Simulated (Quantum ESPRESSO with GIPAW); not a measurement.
# Strain and the 15N shielding in GaN

GIPAW runs (PBEsol, plane-wave PAW from pslibrary 1.0.0 recipes, cutoffs 70 and 420 Ry, one 10×10×6 mesh for all shielding runs; Quantum ESPRESSO with GIPAW, a patched development version; no spin-orbit coupling, no macroscopic shape term) on GaN, space group P6_3mc before straining. The cell below is strained in the basal plane, with the c axis held, and the atoms are relaxed in pw.x at each strain, zero included.

```
Ga N
1.0
     3.18000    0.00000    0.00000
    -1.59000    2.75396    0.00000
     0.00000    0.00000    5.16600
Ga N
2 2
Direct
  0.66667 0.33333 0.49897
  0.33333 0.66667 0.99897
  0.66667 0.33333 0.87603
  0.33333 0.66667 0.37603
```

The cell is an entry of the Crystallography Open Database; it need not be the form that is stable at ambient conditions.

The bonds are those of N (atom 3; bound to Ga4). One row is withheld.

| strain (%) | mean bond (Å) | σ_iso Ga (ppm) | σ_iso N (ppm) | span N (ppm) |
| --- | --- | --- | --- | --- |
| -1.5 | 1.9245 | 1311.91 | 123.76 | 10.4 |
| -1.125 | 1.9294 | 1318.03 | 120.66 | 10.3 |
| -0.75 | 1.9342 | 1324.09 | 117.45 | 10.2 |
| 0 | 1.9440 | 1336.15 | 110.68 | 10.1 |
| +0.75 | 1.9538 | ? | ? | ? |
| +1.5 | 1.9637 | 1359.73 | 95.58 | 10.4 |

**Task.** Fit σ_iso of N against strain, judge whether a straight line is enough, and predict the withheld row at +0.75 %.

1. With n = 5: Σx = -1.875, Σy = 568.13, Σx² = 6.3281, Σxy = -266.100.

2. Slope b = (nΣxy − ΣxΣy)/(nΣx² − (Σx)²) = -9.43 ppm per %, intercept a = (Σy − bΣx)/n = 110.09 ppm.

3. Residuals (run less line), in the order of the table: -0.48, -0.04, +0.29, +0.59, -0.36 ppm. They bend in one sense; the largest is 2.1 % of the range of σ, so a quadratic term is needed: σ = 110.67 − 9.390 x − 0.445 x², with residuals of 0.01 ppm or less.

4. At +0.75 % (inside the fitted range) the line gives 103.02 ppm and the parabola 103.38 ppm.

5. The run gives:

| strain (%) | mean bond (Å) | σ_iso Ga (ppm) | σ_iso N (ppm) | span N (ppm) |
| --- | --- | --- | --- | --- |
| +0.75 | 1.9538 | 1348.01 | 103.40 | 10.1 |

Prediction less run: the line misses by -0.38 ppm, the parabola by -0.02 ppm. By the parabola, a strain of +1 % changes σ of N by -9.84 ppm and one of −1 % by +8.94 ppm; the mean slope is -9.43 ppm per %, or 7.2 ppm for 0.01 Å of mean bond length. The shift moves the opposite way, scaled by the slope of a reference line. Over the table σ of Ga goes from 1311.91 to 1359.73 ppm. Zero strain is the database's lattice with relaxed atoms, not this functional's rest cell, and neither cutoff nor mesh was tested for the slopes. The omitted shape term, common to all sites, changes with strain too. This build of gipaw.x prints that it is not audited and that its numbers are no references by themselves. The relaxations ran on cheaper settings and stop at small residual forces, which adds noise that small residuals can't be told from. pw.x warned of eigenvalues not converged in some cycles of these runs, which then met the threshold.

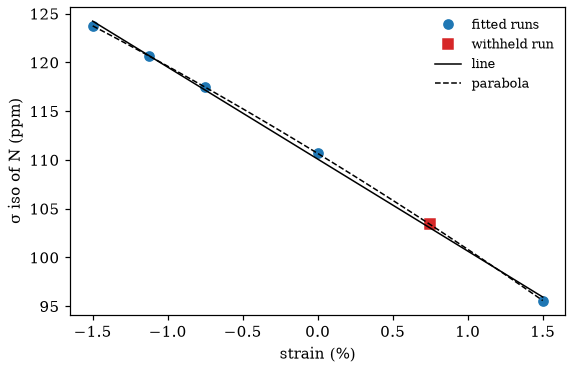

σ_iso of N against strain.

Wall times in the study that this comes from, which may hold more runs than are used here (PBEsol, GaN, 4 atoms, k-mesh 10×10×6, cutoff 70 Ry), all on 4 MPI ranks of Arm Neoverse V1, shared host:

| program | run | runs | wall time |
| --- | --- | --- | --- |
| Quantum ESPRESSO's pw.x | SCF | 6 | 50 to 81 s each |
| Quantum ESPRESSO's gipaw.x | NMR shieldings | 6 | 6.6 to 11 min each |

Each time is that of one step. Some steps read the files of earlier runs, which need not all be listed here.

[Banner, clock, file and message-heading lines were taken out of the pw.x and gipaw.x logs.]

[Logs are printed without paths, hosts, clocks, repeated set-up lines and the standing remarks that a program may print on its own settings, such as how far it seeks lower states.]

[Hosts, paths, dates, database ids (printed as entryN), source tags and the programs' standing remarks are cut or masked in the printed files.]

[This study's Quantum ESPRESSO runs used a patched development version (8.0dev).]
